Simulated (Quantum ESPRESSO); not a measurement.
Consider CuS2 (C2).

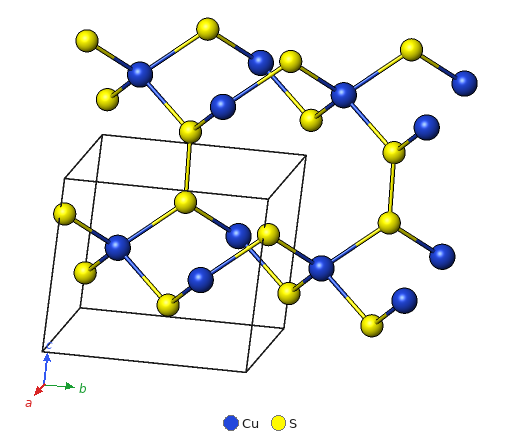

The structure (copper blue, sulfur yellow). 1×2×2 conventional cells are drawn. Some periodic images of atoms are drawn too.

```xyz
3
Lattice="2.2272 -2.9721 0.0000 2.2272 2.9721 0.0000 -2.0650 0.0000 4.5288" Properties=species:S:1:pos:R:3 pbc="T T T"
Cu    1.1947    1.3252    2.2644
S     2.5551    0.0755    3.5341
S    -0.1657    0.0755    0.9947
```

Absorber: atom 1, with 2 S at 2.24 Å and 2 S at 2.31 Å (distorted tetrahedral, site symmetry 2). Method: Quantum ESPRESSO XSpectra, LDA, excited-electron core hole (neutral cell), 9-atom cell with 5.4 Å between holes, 5×5×5 k points, dipole transitions, Lorentzian half width 0.78 eV up to 4 eV, rising linearly to 1.75 eV at 25 eV (not a setting of the program: the run's 0.4 eV curve was folded afterwards with a further Lorentzian).

**Question.** What does the Cu K edge look like?

Main maxima up to 30 eV above the zero (height): 7.0 eV (1.29), 13.8 eV (1.20) and 22.0 eV (1.31). A K edge sees empty p states on the absorber. The total-energy difference is 8995.23 eV. One term is added: -29.79 eV, since the hole is spin-paired here and a spin-polarised one costs that much less in the free atom (computed apart). The photon energy is then 8965.44 eV. The tabulated edge of the element is 8979 eV. The functional leaves an error in such absolute values: in the free atom LDA prices this hole 18.3 eV below PBE (computed apart), and PBE is itself good to a few eV.

The Cu K spectrum (energy from the energy zero of the input (xe0, at the border of filled and empty states); intensity scaled to a mean of 1 over the first 20 eV; folded afterwards to Lorentzian half width 0.78 eV up to 4 eV, rising linearly to 1.75 eV at 25 eV; the points at xe0, where the cut of filled states can leave a spike, are interpolated; polarised curves are means over the symmetry-equivalent atoms):

```csv
E (eV),isotropic,ε ∥ x,ε ∥ y,ε ∥ z
-2.0,0.08,0.09,0.08,0.07
-0.5,0.14,0.15,0.14,0.12
1.0,0.25,0.31,0.27,0.17
2.5,0.44,0.61,0.38,0.33
4.0,0.65,0.69,0.48,0.78
5.5,1.03,1.17,0.95,0.97
7.0,1.29,1.36,1.36,1.15
8.5,1.15,1.03,1.15,1.27
10.0,1.17,0.99,1.02,1.51
11.5,1.19,1.13,1.17,1.26
13.0,1.20,1.27,1.28,1.05
14.5,1.19,1.26,1.32,0.99
16.0,1.17,1.20,1.21,1.09
17.5,1.18,1.16,1.16,1.22
19.0,1.21,1.20,1.17,1.27
20.5,1.26,1.21,1.28,1.29
22.0,1.31,1.22,1.39,1.31
23.5,1.29,1.24,1.36,1.27
25.0,1.28,1.26,1.33,1.25
26.5,1.28,1.27,1.34,1.24
28.0,1.27,1.28,1.32,1.21
29.5,1.22,1.27,1.25,1.14
31.0,1.20,1.22,1.22,1.14
```

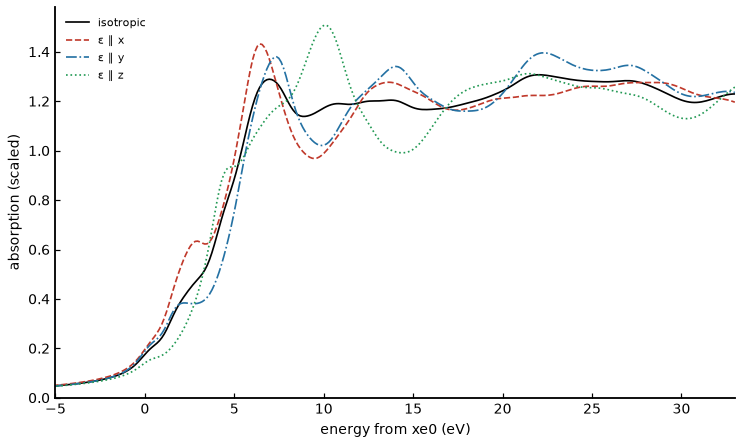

The Cu K edge.

The primitive cell holds an odd number of electrons, so a spin-paired run has to come out metallic; that is right for a metal, but some such compounds are magnetic or distorted insulators. The holes are only 5.4 Å apart, so the shape is probably not converged with cell size; no larger cell was run here. Lifetime broadening is put in by hand, and intensities beyond about 20 eV depend on it and on the partial waves. The structure is a computed Materials Project entry and may be a hypothetical form.

Run times and hardware (LDA, CuS2, cutoff 61 Ry), all on 4 MPI ranks of AMD EPYC 9R45 (Zen 5), shared host:

| program | run | atoms | k-mesh | core hole | wall time |
| --- | --- | --- | --- | --- | --- |
| Quantum ESPRESSO's pw.x | SCF | 3 | 8×8×6 | – | 13 s |
| Quantum ESPRESSO's pw.x | SCF | 9 | 6×6×6 | XCH | 81 s |
| Quantum ESPRESSO's xspectra.x | absorption spectrum | 9 | 5×5×5 | XCH | 4.5 min |

Each time is that of one step. Some steps read the files of earlier runs, which need not all be listed here.

[Banner, clock and machine lines of the logs are left out without a mark of their own.]

[Logs are printed without paths, hosts, clocks, repeated set-up lines and the standing remarks that a program may print on its own settings, such as how far it seeks lower states.]

[Hosts, paths, dates, database ids (printed as entryN), source tags and the programs' standing remarks are cut or masked in the printed files.]

[Lists of maxima count a maximum above −3 eV only where it reaches 4 % of the highest in the window and stands out from its surroundings by 2 % of it (1.5 % where it reaches 55 %); shoulders and weaker maxima are passed over, and of the rest the first, up to two pre-edge ones and the few strongest are named.]

[This study's Quantum ESPRESSO runs used version 7.5.]
